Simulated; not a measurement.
# CsGeBr3: biaxial against axial strain, part 2 of 2

The task, for CsGeBr3: strain the cell in the xy plane and along z independently.

DFT LDA, scalar-relativistic, plane waves, PAW. Earlier steps stand in the parts before.

### 8 p = 0.000, q = -0.080

File input.yaml:

```yaml
crystal:
  lattice:
    - [3.9692828316, 2.2916665113, 3.0681713151]
    - [-3.9692828316, 2.2916665113, 3.0681713151]
    - [0.0, -4.5833330226, 3.0681713151]
  atoms:
    - { symbol: Cs, position: [0.00130404, 0.00130404, 0.00130404] }
    - { symbol: Ge, position: [0.47708291, 0.47708291, 0.47708291] }
    - { symbol: Br, position: [0.02866813, 0.50547246, 0.50547246] }
    - { symbol: Br, position: [0.50547246, 0.50547246, 0.02866813] }
    - { symbol: Br, position: [0.50547246, 0.02866813, 0.50547246] }
basis:
  ecutwfc: 420
kpoints:
  mp_grid: { grid: [6, 6, 6] }
hamiltonian:
  xc: lda
scf:
  occupations: { method: gaussian, width: 0.05 }
output:
  forces: true
  stress: true
  eigenvalues: true
```

Started as:

```console
$ dft run input.yaml --threads 1 --pin off --max-ram 1228MiB --backend cpu --events-out ev --progress --plain --runs-dir out
```

The program printed, cut to the lines that bear on the results:

```text
[...]
SCF converged after 7 iterations
Free energy (F): -17807.646587 eV
[...]
E sigma→0 (E₀):  -17807.646587 eV
Fermi energy:    5.168006 eV
[...]
--- Forces (eV/Å), atoms counted from 1 ---
  atom   1  Cs     0.00000000     0.00000000     0.00220028
  atom   2  Ge     0.00000000    -0.00000000     0.68313029
  atom   3  Br    -0.17696542    -0.10217104    -0.22843699
  atom   4  Br     0.00000000     0.20434207    -0.22843699
  atom   5  Br     0.17696542    -0.10217104    -0.22843699
[...]
--- Stress (GPa, compression-positive) ---
       -0.558627       0.000000       0.000000
        0.000000      -0.558627       0.000000
        0.000000       0.000000       0.460405
  P = ⅓ Tr σ = -0.2189 GPa (-2.189 kbar)
--- Band table (eV; the first three rows and the last of 32) ---
  k-point 0: bands = ["-20.3967", "-20.3967", "-20.3683", "-20.3683", "-20.3581", "-16.9136", "-11.1880", "-10.3276", "-10.3276", "-3.7722", "-3.6973", "-3.6973", "-2.7904", "-0.7436", "-0.7436", "0.1592", "1.8720", "1.9070", "1.9070", "2.1826", "2.1826", "2.4864", "7.2702", "8.0094", [...]
[...]
```

Wall time 11 s (1 thread of an x86-64 CPU, shared host); peak memory 0.51 GiB.

### 9 At p = 0.000, q = 0.080

Changes to input.yaml since step 8:

```diff
@@ -2,5 +2,5 @@
   lattice:
-    - [3.9692828316, 2.2916665113, 3.0681713151]
-    - [-3.9692828316, 2.2916665113, 3.0681713151]
-    - [0.0, -4.5833330226, 3.0681713151]
+    - [3.9692828316, 2.2916665113, 3.6017663265]
+    - [-3.9692828316, 2.2916665113, 3.6017663265]
+    - [0.0, -4.5833330226, 3.6017663265]
   atoms:
```

Started as:

```console
$ dft run input.yaml --threads 1 --pin off --max-ram 1228MiB --backend cpu --events-out ev --progress --plain --runs-dir out
```

The program printed, cut to the lines that bear on the results:

```text
Warning: RAYON_NUM_THREADS=1 ignored (pool sized by the plan → 1); use --threads N
[...]
Pseudopotentials: kind: paw
Pseudopotential: Cs, paw, valence charge 9, recommended cutoff 420 eV (normal), Cs.paw
Pseudopotential: Ge, paw, valence charge 14, recommended cutoff 420 eV (normal), Ge.paw
Pseudopotential: Br, paw, valence charge 7, recommended cutoff 420 eV (normal), Br.paw
Functional definition: SPW92
[...]
Crystal: 5 atoms, lattice volume = 196.576 Å³
Basis set: ecut = 420 eV, 3871 PW (Γ)
Bands: 27, of which v1, the nominal top of the filled ones, is band 22 counted from 1 (21 counted from 0)
Symmetry: 6 space group operations
Space group: R3m (ITA 160), of the structure as read, at distance tolerance 5.8e-5 Å
k-points: 32 of 216 (time reversal used)
[...]
SCF iter   1: F=—  HF=-17807.351927 eV  |F-HF|=—  |Δ(HF+E_count)|=         —  Δρ=3.48e-3  dr2=1.58e-2  ethr=1.77e-3  ⟨swp⟩=7.7  Hψ=4249  notcnv=0
[...]
SCF iter   7: F=-17807.344745 eV  HF=-17807.344745 eV  |F-HF|=8.36e-9  |Δ(HF+E_count)|=   2.14e-8  Δρ=3.00e-6  dr2=4.48e-8  ethr=2.27e-10  ⟨swp⟩=9.2  Hψ=4615  notcnv=0
[...]
SCF converged after 7 iterations
Free energy (F): -17807.344745 eV
[...]
E sigma→0 (E₀):  -17807.344745 eV
Fermi energy:    3.343364 eV
[...]
--- Forces (eV/Å), atoms counted from 1 ---
  atom   1  Cs    -0.00000000    -0.00000000    -0.01832501
  atom   2  Ge    -0.00000000    -0.00000000    -0.58638155
  atom   3  Br     0.17044835     0.09840840     0.20160946
  atom   4  Br    -0.00000000    -0.19681680     0.20160946
  atom   5  Br    -0.17044835     0.09840840     0.20160946
[...]
--- Stress (GPa, compression-positive) ---
       -2.691685      -0.000000      -0.000000
       -0.000000      -2.691685       0.000000
       -0.000000       0.000000      -3.222505
  P = ⅓ Tr σ = -2.8686 GPa (-28.686 kbar)
--- Band table (eV; the first three rows and the last of 32) ---
[... band rows left out ...]
[...]
```

Wall time 12 s (1 thread of an x86-64 CPU, shared host); peak memory 0.52 GiB.

### 10 Point p = 0.080, q = -0.080

Changes to input.yaml since step 9:

```diff
@@ -2,5 +2,5 @@
   lattice:
-    - [3.9692828316, 2.2916665113, 3.6017663265]
-    - [-3.9692828316, 2.2916665113, 3.6017663265]
-    - [0.0, -4.5833330226, 3.6017663265]
+    - [4.2868254581, 2.4749998322, 3.0681713151]
+    - [-4.2868254581, 2.4749998322, 3.0681713151]
+    - [0.0, -4.9499996644, 3.0681713151]
   atoms:
```

Started as:

```console
$ dft run input.yaml --threads 1 --pin off --max-ram 1228MiB --backend cpu --events-out ev --progress --plain --runs-dir out
```

The program printed, cut to the lines that bear on the results:

```text
[...]
SCF converged after 7 iterations
Free energy (F): -17807.220507 eV
[...]
E sigma→0 (E₀):  -17807.220507 eV
Fermi energy:    3.123128 eV
[...]
--- Forces (eV/Å), atoms counted from 1 ---
  atom   1  Cs    -0.00000000    -0.00000000    -0.00414633
  atom   2  Ge     0.00000000    -0.00000000    -0.13172056
  atom   3  Br     0.34580533     0.19965080     0.04534395
  atom   4  Br    -0.00000000    -0.39930160     0.04534395
  atom   5  Br    -0.34580533     0.19965080     0.04534395
[...]
--- Stress (GPa, compression-positive) ---
       -3.845474       0.000000      -0.000000
        0.000000      -3.845474       0.000000
       -0.000000       0.000000      -1.739647
  P = ⅓ Tr σ = -3.1435 GPa (-31.435 kbar)
--- Band table (eV; the first three rows and the last of 32) ---
  k-point 0: bands = ["-22.2105", "-22.2105", "-22.2029", "-22.1996", "-22.1996", "-18.4002", "-11.9641", "-11.4101", "-11.4101", "-5.1973", "-5.1224", "-5.1224", "-4.3493", "-1.5399", "-1.5399", "-0.7830", "0.6625", "0.6671", "0.6671", "1.1102", "1.1102", "1.3027", "5.7158", "6.5814", [...]
[...]
```

Wall time 11 s (1 thread of an x86-64 CPU, shared host); peak memory 0.53 GiB.

### 11 At p = 0.080, q = 0.000

Changes to input.yaml since step 10:

```diff
@@ -2,5 +2,5 @@
   lattice:
-    - [4.2868254581, 2.4749998322, 3.0681713151]
-    - [-4.2868254581, 2.4749998322, 3.0681713151]
-    - [0.0, -4.9499996644, 3.0681713151]
+    - [4.2868254581, 2.4749998322, 3.3349688208]
+    - [-4.2868254581, 2.4749998322, 3.3349688208]
+    - [0.0, -4.9499996644, 3.3349688208]
   atoms:
```

Started as:

```console
$ dft run input.yaml --threads 1 --pin off --max-ram 1228MiB --backend cpu --events-out ev --progress --plain --runs-dir out
```

The program printed, cut to the lines that bear on the results:

```text
[...]
SCF converged after 7 iterations
Free energy (F): -17806.961570 eV
[...]
E sigma→0 (E₀):  -17806.961570 eV
Fermi energy:    2.386716 eV
[...]
--- Forces (eV/Å), atoms counted from 1 ---
  atom   1  Cs     0.00000000     0.00000000     0.00340946
  atom   2  Ge    -0.00000000    -0.00000000    -0.61402225
  atom   3  Br     0.45893329     0.26496526     0.20360845
  atom   4  Br     0.00000000    -0.52993052     0.20360845
  atom   5  Br    -0.45893329     0.26496526     0.20360845
[...]
--- Stress (GPa, compression-positive) ---
       -4.221480       0.000000      -0.000000
        0.000000      -4.221480       0.000000
       -0.000000       0.000000      -3.031144
  P = ⅓ Tr σ = -3.8247 GPa (-38.247 kbar)
--- Band table (eV; the first three rows and the last of 32) ---
  k-point 0: bands = ["-22.9888", "-22.9888", "-22.9812", "-22.9812", "-22.9806", "-19.1499", "-12.3979", "-11.9587", "-11.9587", "-5.8755", "-5.8548", "-5.8548", "-5.0986", "-1.8531", "-1.8531", "-1.3506", "0.2163", "0.2163", "0.2395", "0.3879", "0.3879", "0.5427", "4.9989", "5.8889", [...]
[...]
```

It took 12 s on 1 thread of an x86-64 CPU, shared host; peak memory 0.54 GiB.

### 12 p = 0.080, q = 0.080

Changes to input.yaml since step 11:

```diff
@@ -2,5 +2,5 @@
   lattice:
-    - [4.2868254581, 2.4749998322, 3.3349688208]
-    - [-4.2868254581, 2.4749998322, 3.3349688208]
-    - [0.0, -4.9499996644, 3.3349688208]
+    - [4.2868254581, 2.4749998322, 3.6017663265]
+    - [-4.2868254581, 2.4749998322, 3.6017663265]
+    - [0.0, -4.9499996644, 3.6017663265]
   atoms:
```

Started as:

```console
$ dft run input.yaml --threads 1 --pin off --max-ram 1228MiB --backend cpu --events-out ev --progress --plain --runs-dir out
```

The program printed, cut to the lines that bear on the results:

```text
Warning: RAYON_NUM_THREADS=1 ignored (pool sized by the plan → 1); use --threads N
[...]
Pseudopotentials: kind: paw
Pseudopotential: Cs, paw, valence charge 9, recommended cutoff 420 eV (normal), Cs.paw
Pseudopotential: Ge, paw, valence charge 14, recommended cutoff 420 eV (normal), Ge.paw
Pseudopotential: Br, paw, valence charge 7, recommended cutoff 420 eV (normal), Br.paw
Functional definition: SPW92
[...]
Crystal: 5 atoms, lattice volume = 229.286 Å³
Basis set: ecut = 420 eV, 4477 PW (Γ)
Bands: 27, of which v1, the nominal top of the filled ones, is band 22 counted from 1 (21 counted from 0)
Symmetry: 6 space group operations
Space group: R3m (ITA 160), of the structure as read, at distance tolerance 6.1e-5 Å
k-points: 32 of 216 (time reversal used)
[...]
SCF iter   1: F=—  HF=-17806.604233 eV  |F-HF|=—  |Δ(HF+E_count)|=         —  Δρ=3.14e-3  dr2=1.81e-2  ethr=1.77e-3  ⟨swp⟩=7.9  Hψ=4174  notcnv=0
[...]
SCF iter   8: F=-17806.596413 eV  HF=-17806.596413 eV  |F-HF|=4.00e-11  |Δ(HF+E_count)|=   3.48e-9  Δρ=1.11e-6  dr2=4.73e-9  ethr=2.27e-10  ⟨swp⟩=5.9  Hψ=3447  notcnv=0
[...]
SCF converged after 8 iterations
Free energy (F): -17806.596413 eV
[...]
E sigma→0 (E₀):  -17806.596413 eV
Fermi energy:    1.718341 eV
[...]
--- Forces (eV/Å), atoms counted from 1 ---
  atom   1  Cs    -0.00000000     0.00000000    -0.00514789
  atom   2  Ge     0.00000000    -0.00000000    -1.08934198
  atom   3  Br     0.56304702     0.32507535     0.36476555
  atom   4  Br    -0.00000000    -0.65015070     0.36476555
  atom   5  Br    -0.56304702     0.32507535     0.36476555
[...]
--- Stress (GPa, compression-positive) ---
       -4.326126      -0.000000      -0.000000
       -0.000000      -4.326126       0.000000
       -0.000000       0.000000      -3.792499
  P = ⅓ Tr σ = -4.1483 GPa (-41.483 kbar)
--- Band table (eV; the first three rows and the last of 32) ---
[... band rows left out ...]
[...]
```

Wall time 14 s (1 thread of an x86-64 CPU, shared host); peak memory 0.56 GiB.

### 13 Results of the scan

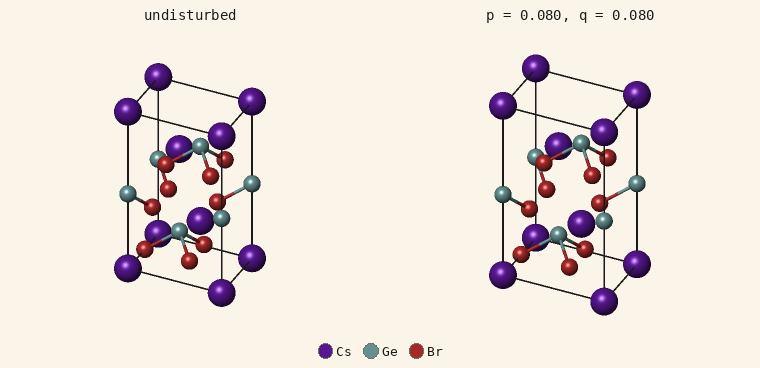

The undisturbed cell and the costliest point of the scan, at one scale, with neighbouring cells.

Energy above the undisturbed cell in meV/atom; points alike by symmetry are filled in, and a dash was not computed:

```csv
p \ q,-0.080,-0.040,0.000,0.040,0.080
-0.080,70.3,–,17.3,–,14.9
-0.040,–,–,–,–,–
0.000,-13.8,–,0.0,–,46.6
0.040,–,–,–,–,–
0.080,71.4,–,123.2,–,196.2
```

Pressure in GPa:

| p \ q | -0.080 | -0.040 | 0.000 | 0.040 | 0.080 |
| --- | --- | --- | --- | --- | --- |
| -0.080 | 6.5 | – | 3.1 | – | 0.8 |
| -0.040 | – | – | – | – | – |
| 0.000 | -0.2 | – | -1.9 | – | -2.9 |
| 0.040 | – | – | – | – | – |
| 0.080 | -3.1 | – | -3.8 | – | -4.1 |

Gap on the mesh in eV:

```
 p \ q  -0.080  -0.040  0.000  0.040  0.080
-0.080    0.46       –   0.65      –   1.06
-0.040       –       –      –      –      –
 0.000    0.61       –   1.13      –   1.57
 0.040       –       –      –      –      –
 0.080    1.07       –   1.47      –   1.78
```

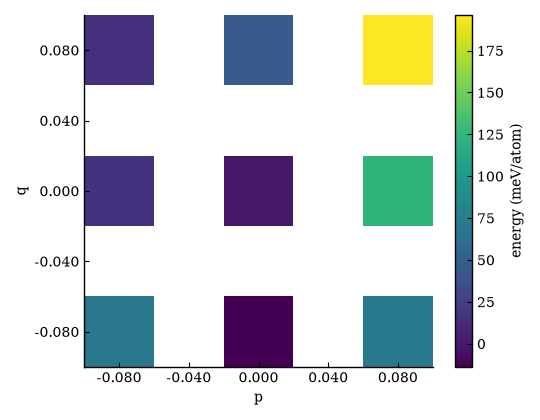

The energy map; blank cells were not computed.

### 14 Summary of results

This closing draws on all 2 parts.

| quantity | value |
| --- | --- |
| highest point | 196.2 meV/atom at (p, q) = (0.080, 0.080) |
| lowest point away from the origin | -13.8 meV/atom at (0.000, -0.080) |

In words: Of the points run, the lowest is (0.000, -0.080), 13.8 meV/atom below the undisturbed cell, which was taken as given and not relaxed at this level. At |p| = |q| = 0.080, points where p and q have the same sign cost 133.3 meV/atom on average, those of opposite sign 43.1: stretching in the plane is cheaper with a contraction along z. The gap on the mesh runs from 0.46 to 1.78 eV over the map.
